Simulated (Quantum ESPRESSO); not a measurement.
# Which axis? Three views of PrNiC₂

PrNiC₂ in the orthorhombic space group Amm2, with a = 3.799 Å, b = 4.497 Å and c = 6.072 Å. Cell and atoms were relaxed with LDA+U in Quantum ESPRESSO.

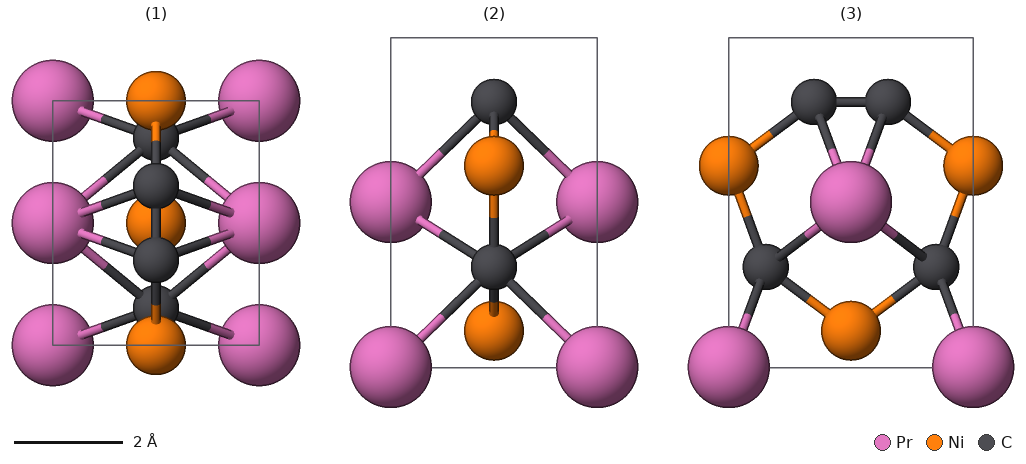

**Panel (1) looks down which axis?** Down c: its outline is spanned by a and b (3.80 by 4.50 Å), which the scale bar confirms.

**Panel (2) looks down which axis?** Down b: its outline is spanned by a and c (3.80 by 6.07 Å), which the scale bar confirms.

**Panel (3) looks down which axis?** Down a: its outline is spanned by b and c (4.50 by 6.07 Å), which the scale bar confirms.

Atoms that lie behind one another merge in such a view: the 13 balls drawn show at 10 places down a, 8 places down b and 13 places down c.

Run time: 11 min on 4 MPI ranks of Intel Xeon 6975P-C (Granite Rapids), shared host (Quantum ESPRESSO's pw.x, cell relaxation, LDA+U, spin-polarised, PrNiC2, 4 atoms, k-mesh 8×8×8, cutoff 1333.4 eV).

[This study's Quantum ESPRESSO runs used version 7.5.]
